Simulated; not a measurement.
**Run report: C2H8OSi2, molecular dynamics (part 1 of 2)**

The run: molecular dynamics of C2H8OSi2, SMILES O=CC([SiH3])[SiH3]. Method and program: RKS BLYP/def2-SVP.

The geometry comes from this level: PBE0-D4/def2-TZVP. Figures and captions count atoms from 1; the log counts them from 0 in places.

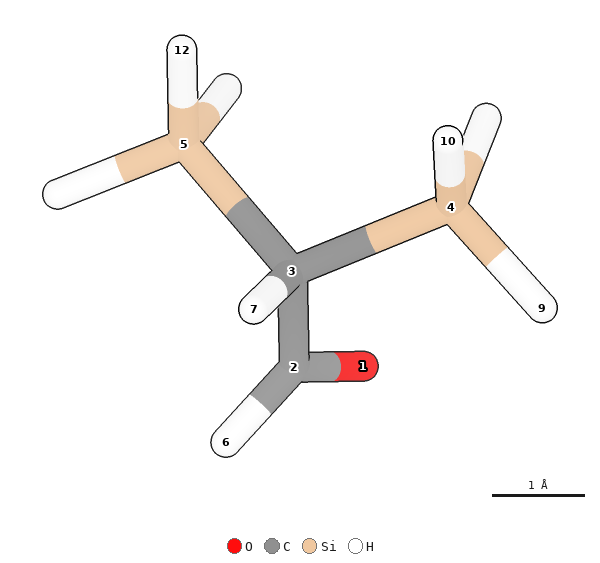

Fig. 1: The structure as given in the input (stick view, seen at a tilt; atoms are numbered from 1 in the order of the input). Bond lengths as drawn: C–C 1.49 Å, C–H 1.10 to 1.11 Å, C–O 1.20 Å, C–Si 1.89 Å and H–Si 1.48 to 1.49 Å.

**The input**
```yaml
crystal:
  periodic: [false, false, false]
  atoms:
    - {symbol: O, position_ang: [-2.170095, -0.421624, 0.707206]}
    - {symbol: C, position_ang: [-1.296451, 0.360326, 0.983568]}
    - {symbol: C, position_ang: [0.102739, 0.253077, 0.490266]}
    - {symbol: Si, position_ang: [0.624673, -1.554410, 0.283007]}
    - {symbol: Si, position_ang: [0.247925, 1.165198, -1.164396]}
    - {symbol: H, position_ang: [-1.513284, 1.236180, 1.631649]}
    - {symbol: H, position_ang: [0.783335, 0.778628, 1.170096]}
    - {symbol: H, position_ang: [0.050655, -2.136163, -0.954226]}
    - {symbol: H, position_ang: [0.199080, -2.343059, 1.465149]}
    - {symbol: H, position_ang: [2.107718, -1.580140, 0.176830]}
    - {symbol: H, position_ang: [-0.666373, 0.547752, -2.154109]}
    - {symbol: H, position_ang: [1.653321, 1.060487, -1.633720]}
    - {symbol: H, position_ang: [-0.102743, 2.599149, -0.986518]}
basis:
  gaussian: {orbitals: def2-SVP}
hamiltonian: {xc: {name: BLYP}}
md: {timestep: 1 fs, n_steps: 20, ensemble: nvt_langevin, temperature: 700, initial_velocities: maxwell_boltzmann, friction: 0.01, seed: 78}
```

Run as:
```bash
dft run in.yaml --threads 4 --pin off --events-out ev --progress --plain --max-ram 10444MiB
```

**Output**
```
Functional definition: BLYP
  name "BLYP"
  cite "Becke, Phys. Rev. A 38, 3098 (1988) doi:10.1103/PhysRevA.38.3098"
  cite "Lee, Yang & Parr, Phys. Rev. B 37, 785 (1988) doi:10.1103/PhysRevB.37.785"
  parameter beta = 0.0042
  parameter a = 0.04918
  parameter b = 0.132
  parameter c = 0.2533
  parameter d = 0.349
  exchange = b88_x(beta = beta)
  correlation = lyp_c(a = a, b = b, c = c, d = d)
1315 factors; their error is unknown
mean field evaluation 1: about -19987.5039 eV, gradient 6.0e1 eV
mean field evaluation 2: about -19963.6927 eV, gradient 1.2e2 eV
mean field evaluation 4: about -19995.5481 eV, gradient 1.4e1 eV
mean field evaluation 8: about -19996.0144 eV, gradient 2.2e-1 eV
mean field evaluation 16: about -19995.9218 eV, gradient 1.9e-4 eV
mean field -19995.92176783 eV, -734.8365712450 hartree, gradient 1.3e-5 eV, S^2 0.000000; 0 other end points of the search recorded, 0 dependent functions left out
the calculation of the forces begins
reference -19995.92213403 eV, -734.8365847027 hartree; 28, 28 occupied and 90, 90 virtual orbitals, 1315 factors
md step     0: t =     0.00 fs  T =   646.2 K  F+E_penalty+E_count = -19995.92176783 eV  E_kin = 1.085784 eV  (29 SCF iters)
these checks for a lower state are left out or cut short: starts, cluster_reference, orbital_swaps, neighbouring_geometries, increment
1315 factors; their error is unknown
mean field -19995.89333014 eV, -734.8355261793 hartree, gradient 2.6e-5 eV, S^2 0.000000; 0 other end points of the search recorded, 0 dependent functions left out
[... from here on the field's lines of each further geometry are left out, up to the last ...]
md step     1: t =     1.00 fs  T =   631.6 K  F+E_penalty+E_count = -19995.89333014 eV  E_kin = 1.061280 eV  (31 SCF iters)
md step     2: t =     2.00 fs  T =   540.3 K  F+E_penalty+E_count = -19995.77457442 eV  E_kin = 0.907932 eV  (32 SCF iters)
md step     3: t =     3.00 fs  T =   420.8 K  F+E_penalty+E_count = -19995.63158295 eV  E_kin = 0.707122 eV  (32 SCF iters)
md step     4: t =     4.00 fs  T =   334.9 K  F+E_penalty+E_count = -19995.53223783 eV  E_kin = 0.562726 eV  (32 SCF iters)
md step     5: t =     5.00 fs  T =   339.6 K  F+E_penalty+E_count = -19995.49713701 eV  E_kin = 0.570581 eV  (32 SCF iters)
md step     6: t =     6.00 fs  T =   334.4 K  F+E_penalty+E_count = -19995.49978769 eV  E_kin = 0.561996 eV  (32 SCF iters)
md step     7: t =     7.00 fs  T =   340.6 K  F+E_penalty+E_count = -19995.50203127 eV  E_kin = 0.572326 eV  (32 SCF iters)
md step     8: t =     8.00 fs  T =   338.8 K  F+E_penalty+E_count = -19995.48554801 eV  E_kin = 0.569278 eV  (32 SCF iters)
md step     9: t =     9.00 fs  T =   300.3 K  F+E_penalty+E_count = -19995.43744323 eV  E_kin = 0.504560 eV  (32 SCF iters)
md step    10: t =    10.00 fs  T =   268.4 K  F+E_penalty+E_count = -19995.39679932 eV  E_kin = 0.451003 eV  (33 SCF iters)
md step    11: t =    11.00 fs  T =   268.7 K  F+E_penalty+E_count = -19995.40227925 eV  E_kin = 0.451483 eV  (32 SCF iters)
md step    12: t =    12.00 fs  T =   311.1 K  F+E_penalty+E_count = -19995.46841638 eV  E_kin = 0.522690 eV  (32 SCF iters)
md step    13: t =    13.00 fs  T =   370.4 K  F+E_penalty+E_count = -19995.56664917 eV  E_kin = 0.622352 eV  (32 SCF iters)
md step    14: t =    14.00 fs  T =   450.4 K  F+E_penalty+E_count = -19995.66586304 eV  E_kin = 0.756832 eV  (32 SCF iters)
md step    15: t =    15.00 fs  T =   456.2 K  F+E_penalty+E_count = -19995.73190552 eV  E_kin = 0.766557 eV  (32 SCF iters)
md step    16: t =    16.00 fs  T =   463.2 K  F+E_penalty+E_count = -19995.73512184 eV  E_kin = 0.778335 eV  (32 SCF iters)
md step    17: t =    17.00 fs  T =   438.0 K  F+E_penalty+E_count = -19995.68129834 eV  E_kin = 0.736077 eV  (33 SCF iters)
md step    18: t =    18.00 fs  T =   401.9 K  F+E_penalty+E_count = -19995.61097399 eV  E_kin = 0.675306 eV  (30 SCF iters)
md step    19: t =    19.00 fs  T =   387.8 K  F+E_penalty+E_count = -19995.55267743 eV  E_kin = 0.651642 eV  (33 SCF iters)
the calculation of the forces begins
reference -19995.51176926 eV, -734.8215040757 hartree; 28, 28 occupied and 90, 90 virtual orbitals, 1315 factors
1315 factors; their error is unknown
mean field evaluation 192: about -19995.5113 eV, gradient 2.4e-1 eV
mean field -19995.51138759 eV, -734.8214900495 hartree, gradient 1.1e-5 eV, S^2 0.000000; 1 other end points of the search recorded, 0 dependent functions left out
the calculation of the forces begins
reference -19995.51176926 eV, -734.8215040757 hartree; 28, 28 occupied and 90, 90 virtual orbitals, 1315 factors
md step    20: t =    20.00 fs  T =   365.2 K  F+E_penalty+E_count = -19995.51138759 eV  E_kin = 0.613682 eV  (30 SCF iters)
```

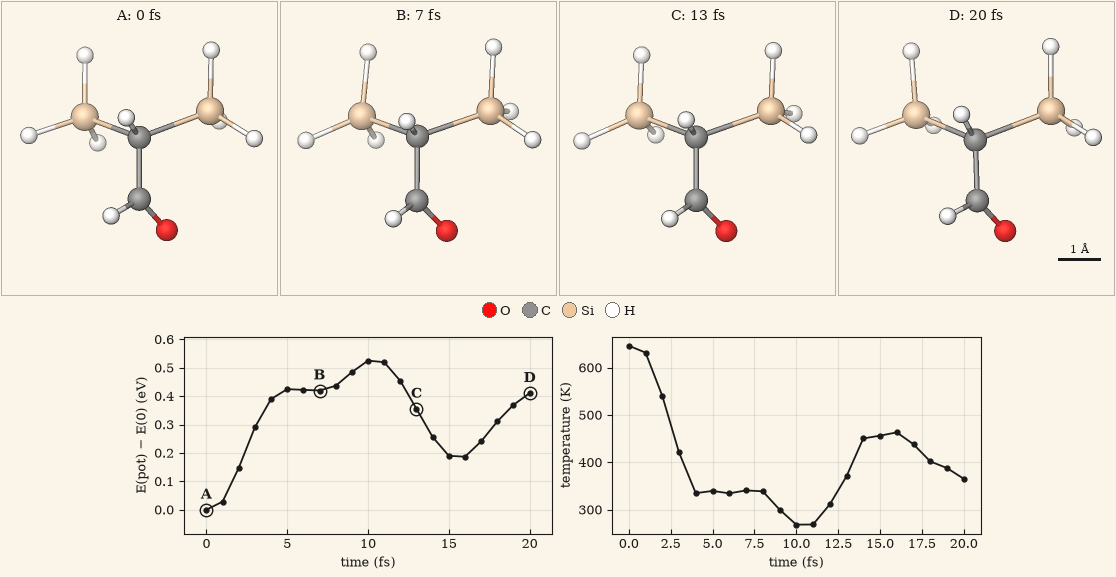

Fig. 2: Frames of the molecular dynamics (ball-and-stick, seen at a tilt) above the curves, on which the letters mark them. The trajectory kept here has 21 frames over 20 fs. The temperature starts at 646 K, ranges from 268 to 646 K and averages 380 K over the second half. The potential energy ends 0.410 eV above its first value. After an unweighted best fit of the last frame on the first, the root-mean-square displacement is 0.23 Å, and H8 has moved furthest (0.45 Å).

```
Total energy: -19995.51176926 eV, -734.8215040757 hartree
Atom 0 at    -2.203614    -0.413372     0.713731 Å, force    -1.563237    -1.222729    -0.196332 eV/Å
Atom 1 at    -1.351094     0.375111     1.015955 Å, force     0.847955     1.546780     0.381649 eV/Å
Atom 2 at     0.025610     0.315697     0.503319 Å, force     2.154211    -0.388504    -1.348530 eV/Å
Atom 3 at     0.612676    -1.610670     0.295508 Å, force     0.003474    -0.104927     1.420006 eV/Å
Atom 4 at     0.291269     1.337758    -1.216683 Å, force     1.320743    -0.421688     1.107795 eV/Å
Atom 5 at    -1.545798     1.280209     1.669195 Å, force    -0.276964    -0.034255     0.163065 eV/Å
Atom 6 at     0.821292     0.837360     1.121112 Å, force    -0.708357    -0.317311     0.005482 eV/Å
Atom 7 at    -0.083182    -2.484196    -0.767862 Å, force     0.445961     0.635086     0.308709 eV/Å
Atom 8 at     0.259806    -2.292483     1.715106 Å, force     0.348370     0.612556    -1.308993 eV/Å
Atom 9 at     2.178745    -1.599854     0.188530 Å, force    -1.044684    -0.057890    -0.153676 eV/Å
Atom 10 at    -0.259600     0.598000    -2.336615 Å, force    -0.510919    -0.331758    -0.656155 eV/Å
Atom 11 at     1.817785     1.433485    -1.435318 Å, force    -0.629754    -0.152884     0.162098 eV/Å
Atom 12 at    -0.154325     2.747782    -1.165390 Å, force    -0.386800     0.237523     0.114881 eV/Å
Dipole moment:     0.331955     0.331070    -0.041137 e Å
```

**Trajectory as extended XYZ (Å, eV, eV/Å), 21 frames, from step=0 to step=20**
```
13
Properties=species:S:1:pos:R:3:forces:R:3 step=0 time_fs=0.0 energy=-19995.92177 temperature=646.2
O    -2.1701   -0.4216    0.7072   -1.2352  -1.0553  -0.3222
C    -1.2965    0.3603    0.9836    0.5343   0.5112   0.2356
C     0.1027    0.2531    0.4903    0.1350  -0.0323  -0.0234
Si    0.6247   -1.5544    0.2830    0.1115  -0.3192  -0.0199
Si    0.2479    1.1652   -1.1644    0.0828   0.2275  -0.2643
H    -1.5133    1.2362    1.6316   -0.0976   0.5673   0.3817
H     0.7833    0.7786    1.1701    0.3381   0.2560   0.3061
H     0.0507   -2.1362   -0.9542   -0.0784  -0.1325  -0.1960
H     0.1991   -2.3431    1.4651   -0.0674  -0.1539   0.1991
H     2.1077   -1.5801    0.1768    0.2536  -0.0355  -0.0162
H    -0.6664    0.5478   -2.1541   -0.1530  -0.0888  -0.1845
H     1.6533    1.0605   -1.6337    0.2355   0.0036  -0.1084
H    -0.1027    2.5991   -0.9865   -0.0592   0.2519   0.0125
13
Properties=species:S:1:pos:R:3:forces:R:3 step=1 time_fs=1.0 energy=-19995.89333 temperature=631.6
O    -2.1698   -0.4248    0.7088   -1.5500  -1.2799  -0.4630
C    -1.3065    0.3614    0.9799    0.8965   1.0007   0.6840
C     0.1040    0.2558    0.4822   -0.2301  -0.0359   0.1689
Si    0.6250   -1.5588    0.2819    0.3100  -0.7419   0.4531
Si    0.2502    1.1741   -1.1630    0.6995   0.2119  -0.0639
H    -1.5321    1.2368    1.6639    0.0891   0.1350  -0.0470
H     0.7658    0.7702    1.1884    0.4101   0.2529   0.2480
H     0.0934   -2.1837   -0.9639   -0.1357  -0.0139  -0.0326
H     0.1817   -2.3515    1.5190    0.1846   0.2593  -0.4903
H     2.1326   -1.5981    0.1586   -0.1740   0.0156   0.1069
H    -0.6409    0.5654   -2.1409   -0.4318  -0.3374  -0.5359
H     1.6814    1.0391   -1.5993   -0.0540   0.1225  -0.0848
H    -0.1295    2.5945   -1.0071   -0.0143   0.4110   0.0566
13
Properties=species:S:1:pos:R:3:forces:R:3 step=2 time_fs=2.0 energy=-19995.77457 temperature=540.3
O    -2.1706   -0.4282    0.7104   -1.6538  -1.3244  -0.5347
C    -1.3153    0.3640    0.9765    0.9883   1.3724   1.1482
C     0.1050    0.2585    0.4738   -0.4959   0.0072   0.4210
Si    0.6255   -1.5626    0.2814    0.5101  -1.0546   0.6513
Si    0.2530    1.1833   -1.1621    1.2008   0.1690   0.1046
H    -1.5546    1.2438    1.7010    0.3137  -0.3579  -0.5607
H     0.7518    0.7622    1.2057    0.4197   0.2135   0.1350
H     0.1353   -2.2305   -0.9751   -0.1792   0.1322   0.1722
H     0.1656   -2.3539    1.5645    0.3606   0.5060  -0.9558
H     2.1571   -1.6149    0.1387   -0.5453   0.0745   0.2315
H    -0.6207    0.5803   -2.1317   -0.6387  -0.5423  -0.8216
H     1.7071    1.0240   -1.5665   -0.2978   0.2311  -0.0849
H    -0.1557    2.5890   -1.0227    0.0175   0.5734   0.0940
13
Properties=species:S:1:pos:R:3:forces:R:3 step=3 time_fs=3.0 energy=-19995.63158 temperature=420.8
O    -2.1725   -0.4312    0.7109   -1.6076  -1.2189  -0.5421
C    -1.3229    0.3682    0.9741    0.9678   1.4057   1.4058
C     0.1064    0.2604    0.4664   -0.7618   0.0733   0.6277
Si    0.6252   -1.5660    0.2815    0.6648  -1.2857   0.6405
Si    0.2565    1.1924   -1.1618    1.4766   0.0760   0.1414
H    -1.5724    1.2472    1.7339    0.4683  -0.6528  -0.9291
H     0.7361    0.7554    1.2218    0.4564   0.1841   0.0372
H     0.1730   -2.2756   -0.9865   -0.2164   0.2974   0.3985
H     0.1552   -2.3490    1.5987    0.4612   0.6203  -1.2264
H     2.1746   -1.6303    0.1183   -0.7921   0.1322   0.3422
H    -0.6080    0.5904   -2.1331   -0.6660  -0.6240  -0.9119
H     1.7312    1.0170   -1.5337   -0.4966   0.3184  -0.1076
H    -0.1791    2.5865   -1.0364    0.0453   0.6739   0.1237
13
Properties=species:S:1:pos:R:3:forces:R:3 step=4 time_fs=4.0 energy=-19995.53224 temperature=334.9
O    -2.1760   -0.4335    0.7111   -1.4249  -0.9833  -0.4911
C    -1.3294    0.3731    0.9741    0.8874   1.1253   1.4156
C     0.1084    0.2627    0.4597   -0.9886   0.1595   0.8610
Si    0.6246   -1.5689    0.2819    0.7443  -1.4373   0.5438
Si    0.2603    1.2010   -1.1624    1.4936  -0.0463   0.0041
H    -1.5814    1.2423    1.7587    0.5279  -0.7346  -1.1046
H     0.7207    0.7528    1.2388    0.4653   0.1203  -0.1125
H     0.2039   -2.3173   -0.9946   -0.2585   0.4545   0.5947
H     0.1550   -2.3391    1.6220    0.4936   0.6525  -1.3559
H     2.1808   -1.6459    0.1011   -0.8823   0.1890   0.4216
H    -0.6010    0.5942   -2.1485   -0.5011  -0.5596  -0.7692
H     1.7518    1.0156   -1.5022   -0.6386   0.3855  -0.1470
H    -0.1988    2.5892   -1.0490    0.0818   0.6746   0.1396
13
Properties=species:S:1:pos:R:3:forces:R:3 step=5 time_fs=5.0 energy=-19995.49714 temperature=339.6
O    -2.1807   -0.4355    0.7115   -1.0968  -0.6038  -0.3791
C    -1.3346    0.3798    0.9764    0.7332   0.5316   1.1883
C     0.1102    0.2649    0.4533   -1.1249   0.2968   1.1437
Si    0.6242   -1.5718    0.2824    0.7502  -1.4987   0.4215
Si    0.2645    1.2094   -1.1637    1.3058  -0.1921  -0.2538
H    -1.5825    1.2296    1.7731    0.5039  -0.6274  -1.0937
H     0.7106    0.7548    1.2536    0.4057   0.0011  -0.3345
H     0.2293   -2.3560   -0.9969   -0.3066   0.5846   0.7286
H     0.1657   -2.3248    1.6334    0.4632   0.6201  -1.3601
H     2.1763   -1.6606    0.0912   -0.8298   0.2414   0.4589
H    -0.5989    0.5918   -2.1734   -0.2073  -0.3852  -0.4630
H     1.7689    1.0185   -1.4712   -0.7268   0.4362  -0.2002
H    -0.2164    2.5959   -1.0601    0.1302   0.5953   0.1434
13
Properties=species:S:1:pos:R:3:forces:R:3 step=6 time_fs=6.0 energy=-19995.49979 temperature=334.4
O    -2.1856   -0.4374    0.7118   -0.7234  -0.1654  -0.2406
C    -1.3387    0.3880    0.9797    0.5932  -0.3167   0.7511
C     0.1116    0.2659    0.4479   -1.1830   0.4931   1.4509
Si    0.6236   -1.5756    0.2828    0.7251  -1.4291   0.2812
Si    0.2689    1.2178   -1.1647    0.9805  -0.2691  -0.5397
H    -1.5769    1.2095    1.7770    0.3977  -0.3177  -0.8789
H     0.7048    0.7594    1.2683    0.2949  -0.1598  -0.6137
H     0.2531   -2.3888   -0.9923   -0.3794   0.6565   0.7662
H     0.1824   -2.3062    1.6317    0.3843   0.5197  -1.2323
H     2.1637   -1.6720    0.0843   -0.6724   0.2823   0.4741
H    -0.6005    0.5833   -2.2022    0.1303  -0.1547  -0.0866
H     1.7817    1.0250   -1.4399   -0.7588   0.4729  -0.2664
H    -0.2333    2.6100   -1.0699    0.2111   0.3880   0.1348
```

Timing: the run behind this (13 atoms in its input) took 25 s of wall time on 4 threads of Arm Neoverse V2. The host was shared, so the time is rough. The program was a development build.
